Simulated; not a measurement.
## Single-point calculation of Al26N27 (charge −2) (part 1 of 2)

The run: single-point calculation of Al26N27 (defect cell, 53 atoms in the cell, total charge −2). Method and program: DFT PBE, scalar-relativistic, plane waves, PAW, spin-polarised.

The structure derives from a Materials Project entry.

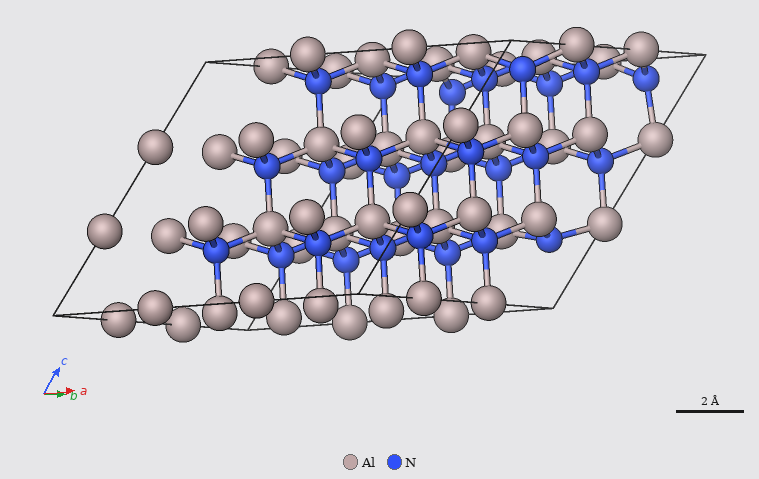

Figure 1. The structure (ball-and-stick view of the cell of the calculation, seen at an oblique angle). An atom can appear more than once, as a periodic image.

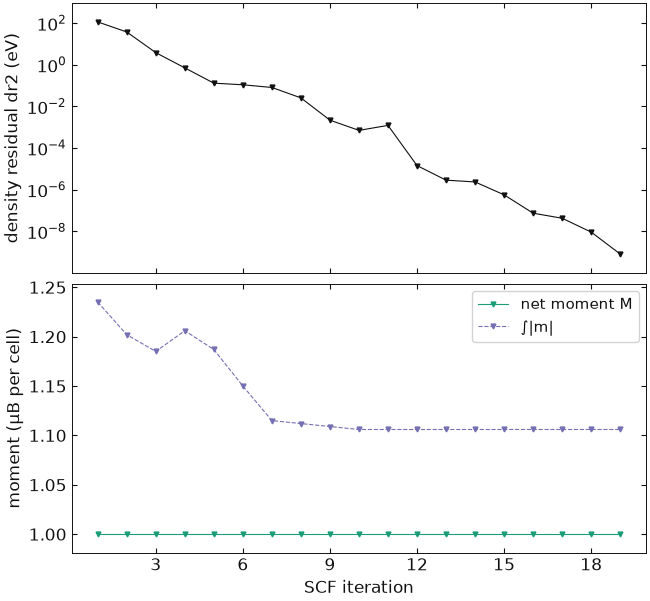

Figure 2. Convergence of the self-consistent field: density residual dr2 and magnetic moment against the SCF iteration. The residual falls almost steadily, with no more than small rises. The net moment stays at 1.0 μB per cell.

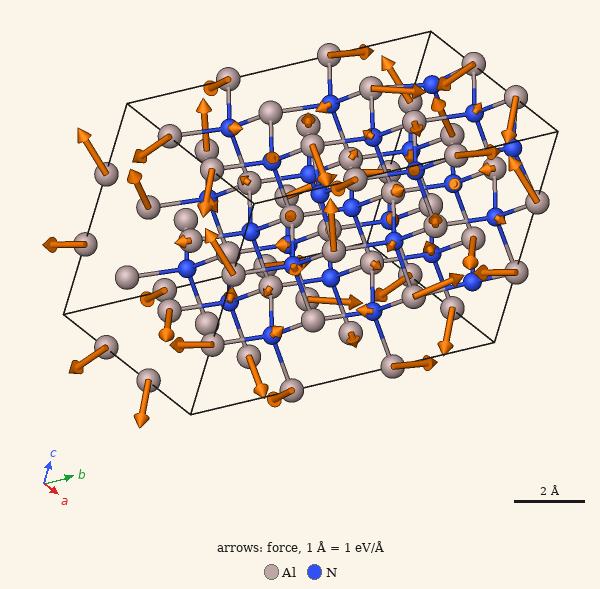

Figure 3. Forces on the atoms as orange arrows (ball-and-stick view of the cell of the calculation, seen slightly off an axis); the smallest are left out. The largest act on Al1, Al7, Al19 (1.67 eV/Å); Al9, Al15 (1.66 eV/Å); Al2, Al3, Al5, Al6, Al11, Al21 (1.65 eV/Å); Al18 (1.65 eV/Å), among others. Atoms are counted from 1 in the order of the input and aren't labelled in the picture. The geometry is not a stationary point of this energy.

The input that produced these results follows, with the program's output.

## Input file
```yaml
crystal:
  lattice:
    - [0.0, 6.551981, 6.551981]
    - [6.551981, 0.0, 6.551981]
    - [6.551981, 6.551981, 0.0]
  atoms:
    - { symbol: Al, position: [0.0013804697, 0.0020481366, 0.3323820003] }
    - { symbol: Al, position: [0.0012925361, 0.0019839955, 0.6645066805] }
    - { symbol: Al, position: [0.0013326865, 0.332291373, 0.0019261435] }
    - { symbol: Al, position: [-0.000331815, 0.3334777946, 0.3334312525] }
    - { symbol: Al, position: [0.0012912952, 0.3322801677, 0.6644837341] }
    - { symbol: Al, position: [0.0013151777, 0.6644935302, 0.0019223104] }
    - { symbol: Al, position: [0.0013390705, 0.6642863907, 0.3323917383] }
    - { symbol: Al, position: [-0.000418379, 0.6668064103, 0.6668278616] }
    - { symbol: Al, position: [0.3316998178, 0.0019905827, 0.001938614] }
    - { symbol: Al, position: [0.3327999561, 0.0003403578, 0.3334472448] }
    - { symbol: Al, position: [0.331623789, 0.0019898671, 0.6644177211] }
    - { symbol: Al, position: [0.3328130683, 0.333462744, 0.0002716093] }
    - { symbol: Al, position: [0.3327863164, 0.3334785817, 0.333424598] }
    - { symbol: Al, position: [0.332758514, 0.3334042485, 0.6669116304] }
    - { symbol: Al, position: [0.3317021228, 0.6643836715, 0.0019311077] }
    - { symbol: Al, position: [0.3327677336, 0.6669462463, 0.3333779744] }
    - { symbol: Al, position: [0.3327520297, 0.6669441918, 0.6669251724] }
    - { symbol: Al, position: [0.6638451879, 0.0019638525, 0.0018977709] }
    - { symbol: Al, position: [0.663581865, 0.0020399448, 0.3323480896] }
    - { symbol: Al, position: [0.6661725633, 0.000218426, 0.666819723] }
    - { symbol: Al, position: [0.6638245306, 0.3322696637, 0.0019194029] }
    - { symbol: Al, position: [0.6662975209, 0.3334014088, 0.333373706] }
    - { symbol: Al, position: [0.6662998561, 0.3333965238, 0.6669125995] }
    - { symbol: Al, position: [0.6661914346, 0.6668089499, 0.0002042666] }
    - { symbol: Al, position: [0.6662906708, 0.666944623, 0.3333766122] }
    - { symbol: Al, position: [0.6661779552, 0.6667871048, 0.6668224424] }
    - { symbol: "N", position: [0.2495293964, 0.2501872071, 0.2501330866] }
    - { symbol: "N", position: [0.2499116149, 0.250558657, 0.5825441403] }
    - { symbol: "N", position: [0.2499194266, 0.2505588256, 0.9169664626] }
    - { symbol: "N", position: [0.2498899752, 0.5826122693, 0.2505175923] }
    - { symbol: "N", position: [0.2496365249, 0.5834749161, 0.5834353253] }
    - { symbol: "N", position: [0.2499239837, 0.5825594971, 0.9169701351] }
    - { symbol: "N", position: [0.2499126499, 0.9170239894, 0.2505238272] }
    - { symbol: "N", position: [0.2499055234, 0.9170175307, 0.582545008] }
    - { symbol: "N", position: [0.2739840283, 0.9086881425, 0.9086680178], spin: 0.44 }
    - { symbol: "N", position: [0.5819020807, 0.2505761937, 0.2505164027] }
    - { symbol: "N", position: [0.5828318182, 0.2502505002, 0.5834407638] }
    - { symbol: "N", position: [0.5819036046, 0.2505492052, 0.9169759824] }
    - { symbol: "N", position: [0.5828225742, 0.5834782783, 0.2502436724] }
    - { symbol: "N", position: [0.5828240672, 0.5834736045, 0.5834452473] }
    - { symbol: "N", position: [0.5826935028, 0.5832828046, 0.9170190838], spin: 0.06 }
    - { symbol: "N", position: [0.5819114334, 0.9170184196, 0.2505269527] }
    - { symbol: "N", position: [0.5826491773, 0.9170065727, 0.5833436033], spin: 0.06 }
    - { symbol: "N", position: [0.5826731128, 0.917014447, 0.9170244289], spin: 0.06 }
    - { symbol: "N", position: [0.9163695906, 0.2505796258, 0.250507642] }
    - { symbol: "N", position: [0.9163540148, 0.2505611551, 0.5825340089] }
    - { symbol: "N", position: [0.90806533, 0.2744589874, 0.908766715], spin: 0.44 }
    - { symbol: "N", position: [0.91635792, 0.5826061515, 0.2505280065] }
    - { symbol: "N", position: [0.9163734912, 0.5832843068, 0.5833589315], spin: 0.06 }
    - { symbol: "N", position: [0.916383335, 0.5833019401, 0.9170118173], spin: 0.06 }
    - { symbol: "N", position: [0.9079126958, 0.9086665374, 0.2749017899], spin: 0.45 }
    - { symbol: "N", position: [0.9163765836, 0.9170125291, 0.5833495365], spin: 0.06 }
    - { symbol: "N", position: [0.9080837124, 0.9087675121, 0.9087388581], spin: 0.44 }
magnetization:
  spin_polarized: true
total_charge: -2
basis:
  ecutwfc: 420
  fft_grid_basis: typed
kpoints:
  mp_grid: { grid: [2, 2, 2] }
hamiltonian:
  xc: pbe
  pseudopotentials: { kind: paw }
scf:
  occupations: { method: gaussian, width: 0.05 }
output:
  forces: true
  stress: false
  eigenvalues: true
  bader: true
  write_density: true
  volumetric_format: npy
  populations: true
```

Launch command:
```bash
dft run input.yaml --threads 4 --pin off --max-ram 10240MiB --backend cpu --events-out ev --progress --plain --runs-dir out
```

## Log
```
Engine: dft, aarch64-unknown-linux-gnu
Pseudopotentials: kind: paw
Pseudopotential: Al, paw, valence charge 3, recommended cutoff 420 eV (normal), Al.paw
Pseudopotential: N, paw, valence charge 5, recommended cutoff 420 eV (normal), N.paw
Functional definition: PBE
  parameter kappa = 0.804
  parameter beta = 0.06672455060314922
  exchange = pbe_x(kappa = kappa, mu = beta*pi^2/3)
  correlation = pbe_c(beta = beta)
Crystal: 53 atoms, lattice volume = 562.533 Å³
Basis set: ecut = 420 eV, 10969 PW (Γ), exchange–correlation on 128×128×128 points (8 copies of the dense FFT grid, shifted against one another)
Bands: 162, of which v1, the nominal top of the filled ones, is band 108 counted from 1 (107 counted from 0)
Symmetry: 1 space group operations
Space group: P1 (ITA 1), of the structure as read, at distance tolerance 8.3e-5 Å
Magnetic group: BNS 1.1 (UNI 1), of the structure as read, at distance tolerance 8.3e-5 Å
k-points: 8
Non-local potential: Al, projectors of the file, l = 0: 2, l = 1: 2, l = 2: 1
Non-local potential: N, projectors of the file, l = 0: 2, l = 1: 2, l = 2: 1
PAW form: soft (Blöchl's): semilocal exchange-correlation on the pseudo side does not see the compensation charge
PAW one-centre angular grid: Al, 110 points (default); XC on 64 Gauss nodes
PAW one-centre angular grid: N, 110 points (default); XC on 64 Gauss nodes
Initial density: superposition of atomic densities (chi_scale 0.1, normalization cell, long waves kept (reshape's long-wave potential 0.10 eV rms))
Starting moments: Σ|m| = 2.13 μB on 10 of 53 sites
Initial wavefunctions: pseudopotential atomic-orbital guess
Functional: x = pbe(κ = 0.804, μ = 0.2195149727645171), c = pbe(β = 0.06672455060314922)
SCF iter   1: F=—  HF=-24423.444183 eV  |F-HF|=—  |Δ(HF+E_count)|=         —  Δρ=6.56e-2 (↑6.24e-2 ↓6.56e-2)  dr2=1.13e2  dr2_m=1.36e-1  M=1.000 μB ∫|m|=1.235 μB  β_m=0.30  ethr=3.10e-3  ⟨swp⟩=5.6  Hψ=10952  notcnv=0  defer=384
preconditioner: auto → Kerker (q_TF=auto, 2.324 Å⁻¹)  [metal: Δε(μ)=0.000 eV  Ē_g=14.226 eV  σ=0.050 eV  W_gap=0.00  n_scr=112 (ndim 8)  ℏωp=23.0 eV  f_vac=0.000  D(μ)=19.42/eV (n_scr^D=168)]
spin=Collinear: Kerker preconditioning applied to the charge; magnetization (m = ρ↑ − ρ↓) channel mixes plain (no charge-response kernel on spin).
SCF iter   2: F=—  HF=-24401.143073 eV  |F-HF|=—  |Δ(HF+E_count)|=    2.23e1  Δρ=3.71e-2 (↑3.50e-2 ↓3.71e-2)  dr2=3.72e1  dr2_m=7.09e-2  M=1.000 μB ∫|m|=1.202 μB  β_m=0.30  ethr=3.10e-3  ⟨swp⟩=2.2  Hψ=4823  notcnv=0  defer=744
spin-set hold released at iteration 2 (site moments show no strong build): the magnetisation degrees of freedom join the quasi-Newton model from the next iteration; the mixer history was kept
SCF iter   3: F=—  HF=-24391.365397 eV  |F-HF|=—  |Δ(HF+E_count)|=    9.78e0  Δρ=1.77e-2 (↑1.77e-2 ↓1.76e-2)  dr2=3.78e0  dr2_m=4.29e-2  M=1.000 μB ∫|m|=1.185 μB  β_m=0.30  ethr=3.10e-3  ⟨swp⟩=2.5  Hψ=3710  notcnv=0  defer=744
SCF iter   4: F=—  HF=-24390.829694 eV  |F-HF|=—  |Δ(HF+E_count)|=   5.36e-1  Δρ=7.86e-3 (↑5.35e-3 ↓7.86e-3)  dr2=7.00e-1  dr2_m=8.67e-2  M=1.000 μB ∫|m|=1.206 μB  β_m=0.28  ethr=1.76e-3  ⟨swp⟩=2.0  Hψ=3100  notcnv=0  defer=756
SCF iter   5: F=—  HF=-24390.841270 eV  |F-HF|=—  |Δ(HF+E_count)|=   1.16e-2  Δρ=3.43e-3 (↑3.43e-3 ↓3.18e-3)  dr2=1.29e-1  dr2_m=3.49e-2  M=1.000 μB ∫|m|=1.187 μB  β_m=0.64  ethr=3.26e-4  ⟨swp⟩=1.6  Hψ=1860  notcnv=0  defer=756
preconditioner: auto → Resta (q_TF=auto, 2.324 Å⁻¹)  ε∞=4.0  [insulator: Δε(μ)=0.061 eV  Ē_g=13.190 eV  σ=0.050 eV  W_gap=0.52  n_scr=112 (ndim 8)  ℏωp=23.0 eV  f_vac=0.000  D(μ)=15.00/eV (n_scr^D=112)  ε∞_Penn≈4.0]
spin=Collinear: Resta preconditioning applied to the charge; magnetization (m = ρ↑ − ρ↓) channel mixes plain (no charge-response kernel on spin).
SCF iter   6: F=—  HF=-24390.876386 eV  |F-HF|=—  |Δ(HF+E_count)|=   3.51e-2  Δρ=3.15e-3 (↑1.72e-3 ↓3.15e-3)  dr2=1.08e-1  dr2_m=1.67e-2  M=1.000 μB ∫|m|=1.150 μB  β_m=0.82  ethr=6.02e-5  ⟨swp⟩=2.6  Hψ=3361  notcnv=0  defer=756
SCF iter   7: F=—  HF=-24390.886457 eV  |F-HF|=—  |Δ(HF+E_count)|=   1.01e-2  Δρ=2.61e-3 (↑4.22e-4 ↓2.61e-3)  dr2=8.02e-2  dr2_m=7.18e-3  M=1.000 μB ∫|m|=1.115 μB  β_m=0.62  ethr=5.00e-5  ⟨swp⟩=2.0  Hψ=3753  notcnv=0  defer=756
SCF iter   8: F=—  HF=-24390.883451 eV  |F-HF|=—  |Δ(HF+E_count)|=   3.01e-3  Δρ=1.47e-3 (↑2.69e-4 ↓1.47e-3)  dr2=2.53e-2  dr2_m=2.33e-3  M=1.000 μB ∫|m|=1.112 μB  β_m=0.51  ethr=3.73e-5  ⟨swp⟩=2.0  Hψ=2545  notcnv=0  defer=756
SCF iter   9: F=—  HF=-24390.882332 eV  |F-HF|=—  |Δ(HF+E_count)|=   1.12e-3  Δρ=4.43e-4 (↑1.51e-4 ↓4.43e-4)  dr2=2.16e-3  dr2_m=2.16e-4  M=1.000 μB ∫|m|=1.109 μB  β_m=0.60  ethr=1.18e-5  ⟨swp⟩=1.6  Hψ=1852  notcnv=0  defer=756
SCF iter  10: F=—  HF=-24390.882275 eV  |F-HF|=—  |Δ(HF+E_count)|=   5.72e-5  Δρ=2.64e-4 (↑4.21e-5 ↓2.64e-4)  dr2=6.96e-4  dr2_m=8.69e-5  M=1.000 μB ∫|m|=1.106 μB  β_m=0.62  ethr=1.00e-6  ⟨swp⟩=2.0  Hψ=1989  notcnv=0  defer=756
SCF iter  11: F=—  HF=-24390.882306 eV  |F-HF|=—  |Δ(HF+E_count)|=   3.11e-5  Δρ=3.28e-4 (↑4.26e-5 ↓3.28e-4)  dr2=1.21e-3  dr2_m=1.20e-4  M=1.000 μB ∫|m|=1.106 μB  β_m=0.43  ethr=3.24e-7  ⟨swp⟩=2.0  Hψ=2751  notcnv=0  defer=756
SCF iter  12: F=—  HF=-24390.882255 eV  |F-HF|=—  |Δ(HF+E_count)|=   5.08e-5  Δρ=2.97e-5 (↑1.56e-5 ↓2.97e-5)  dr2=1.42e-5  dr2_m=1.66e-6  M=1.000 μB ∫|m|=1.106 μB  β_m=0.53  ethr=3.24e-7  ⟨swp⟩=2.0  Hψ=1953  notcnv=0  defer=756
SCF iter  13: F=—  HF=-24390.880301 eV  |F-HF|=—  |Δ(HF+E_count)|=   1.95e-3  Δρ=1.16e-5 (↑8.74e-6 ↓1.16e-5)  dr2=2.83e-6  dr2_m=1.74e-7  M=1.000 μB ∫|m|=1.106 μB  β_m=0.65  ethr=6.62e-9  ⟨swp⟩=2.0  Hψ=3611  notcnv=0  defer=756
SCF iter  14: F=—  HF=-24390.880301 eV  |F-HF|=—  |Δ(HF+E_count)|=   4.60e-7  Δρ=1.58e-5 (↑2.32e-6 ↓1.58e-5)  dr2=2.32e-6  dr2_m=3.13e-7  M=1.000 μB ∫|m|=1.106 μB  β_m=0.67  ethr=1.32e-9  ⟨swp⟩=2.3  Hψ=3186  notcnv=0  defer=756
SCF iter  15: F=—  HF=-24390.880301 eV  |F-HF|=—  |Δ(HF+E_count)|=   3.35e-8  Δρ=7.50e-6 (↑1.73e-6 ↓7.50e-6)  dr2=5.59e-7  dr2_m=6.69e-8  M=1.000 μB ∫|m|=1.106 μB  β_m=0.66  ethr=1.08e-9  ⟨swp⟩=1.5  Hψ=1856  notcnv=0  defer=756
SCF iter  16: F=—  HF=-24390.880301 eV  |F-HF|=—  |Δ(HF+E_count)|=   1.59e-8  Δρ=2.51e-6 (↑7.28e-7 ↓2.51e-6)  dr2=7.33e-8  dr2_m=6.62e-9  M=1.000 μB ∫|m|=1.106 μB  β_m=0.60  ethr=4.65e-11  ⟨swp⟩=18.7  Hψ=17873  notcnv=0
SCF iter  17: F=—  HF=-24390.880301 eV  |F-HF|=—  |Δ(HF+E_count)|=  2.51e-10  Δρ=1.89e-6 (↑3.93e-7 ↓1.89e-6)  dr2=4.18e-8  dr2_m=3.87e-9  M=1.000 μB ∫|m|=1.106 μB  β_m=0.48  ethr=3.41e-11  ⟨swp⟩=3.3  Hψ=5721  notcnv=0
SCF iter  18: F=—  HF=-24390.880301 eV  |F-HF|=—  |Δ(HF+E_count)|=  8.95e-10  Δρ=8.82e-7 (↑2.56e-7 ↓8.82e-7)  dr2=9.05e-9  dr2_m=9.29e-10  M=1.000 μB ∫|m|=1.106 μB  β_m=0.51  ethr=1.94e-11  ⟨swp⟩=2.2  Hψ=4022  notcnv=0
SCF iter  19: F=-24390.880301 eV  HF=-24390.880301 eV  |F-HF|=2.98e-10  |Δ(HF+E_count)|=  4.37e-11  Δρ=2.39e-7 (↑1.25e-7 ↓2.39e-7)  dr2=8.01e-10  dr2_m=4.78e-11  M=1.000 μB ∫|m|=1.106 μB  ethr=4.21e-12  ⟨swp⟩=2.1  Hψ=4114  notcnv=0
SCF 1 converged in 19 iterations: F = -24390.880301 eV  dr2 = 8.01e-10
  greatest PAW one-centre occupation: 0.796 electrons in one spin orbital (limit 2), on the N atom at site 50 (counted from 0), in its partial waves of l = 0
SCF converged after 19 iterations
Magnetization: 1.0000 μB (108.0000 up, 107.0000 down)
Absolute magnetization: 1.1075 μB (∫|ρ↑−ρ↓|, with the PAW one-centre terms)
Spin contamination: 0.0040 ħ² per cell (⟨S²⟩ above its minimum at these occupations)
Per-site moments (μB) at R_I (Å): [(3.591749850080004e-6, 0.7666183712373242), (2.2464433138022462e-5, 0.7661938678026191), (1.3701163839486013e-5, 0.766272123298668), (-0.00012209292837903532, 0.7774004627264022), (2.0915607077831946e-5, 0.7663524743174334), (1.5558916570645353e-5, 0.7663107545360264), (4.095406110955742e-6, 0.76677774492021), (-0.00013004277293876334, 0.7803713796197927), (1.0697469481360498e-5, 0.7664069312235915), (-0.00012240473376952258, 0.7773849171934444), (1.8237404415742544e-5, 0.7663087722887199), (-0.00012117329959429646, 0.7773622683888662), (-0.0001226685301717802, 0.7774410018236102), (1.5394720197561703e-6, 0.780378429605772), (1.1201617337822589e-5, 0.7664564924870715), (1.6461154554650677e-6, 0.7803715024093396), (1.5367986737638854e-6, 0.7803478839342158), (1.883419123898355e-5, 0.7661885404340546), (6.500922558657672e-6, 0.7666340351007022), (-0.00013113324696388762, 0.7803001313971659), (1.679268237370041e-5, 0.7662203568809414), (1.638291933363947e-6, 0.7804095926827269), (1.4775095012229743e-6, 0.7803764497130328), (-0.0001285275583753655, 0.780323005120718), (1.5991205524521566e-6, 0.7804106553641676), (-0.00013125144120506988, 0.7803391693787591), (-3.40699009560647e-5, 0.7797000940495125), (-0.00031930144163848574, 0.7757655074130997), (-0.0003209938137011329, 0.7757634213748015), (-0.0003216424088524144, 0.7757104990101157), (-0.00024906677460811923, 0.7803713796197927), (-0.0003206228998319631, 0.7757476707912361), (-0.0003214998612597301, 0.7756529232153002), (-0.00031866764424333795, 0.7757481511878722), (0.15687576568602812, 0.7663087722887199), (-0.0003215590907341833, 0.7756655500790207), (-0.000250757491629597, 0.7803001313971659), (-0.00031991939906092493, 0.7758141825978766), (-0.000246145183113336, 0.780323005120718), (-0.00025115602604181453, 0.7803391693787591), (0.019241031309544625, 0.7808139591377636), (-0.00032005918975558584, 0.7755934272426279), (0.01975295980781412, 0.7808598966426188), (0.01914989266142213, 0.7808391438964407), (-0.0003224174195207028, 0.7756503868646962), (-0.0003193121265779634, 0.7757903815287511), (0.1554002460967266, 0.7662203568809414), (-0.0003211108680847952, 0.7756296324586273), (0.019496627803753167, 0.7808104572243545), (0.019025549434065665, 0.7807743845690958), (0.1600146990872829, 0.7666183712373242), (0.019515294806211097, 0.7808370061497464), (0.15474894635661984, 0.7661885404340546)]
Free energy (F): -24390.880301 eV
Harris-Foulkes:  -24390.880301 eV  (|F-HF|=2.98e-10)
Internal energy: -24390.861445 eV  (E = F + TS)
E sigma→0 (E₀):  -24390.870873 eV
Entropy (-TS):   -0.018856 eV (-0.356 meV/atom)
Fermi energy:    8.667725 eV
```

The run behind this (53 atoms in its input) needed 4.5 min of wall time on 4 threads of Arm Neoverse V1, with a peak memory of 2.7 GiB. The host was shared, so the time is rough. The program was a development build.
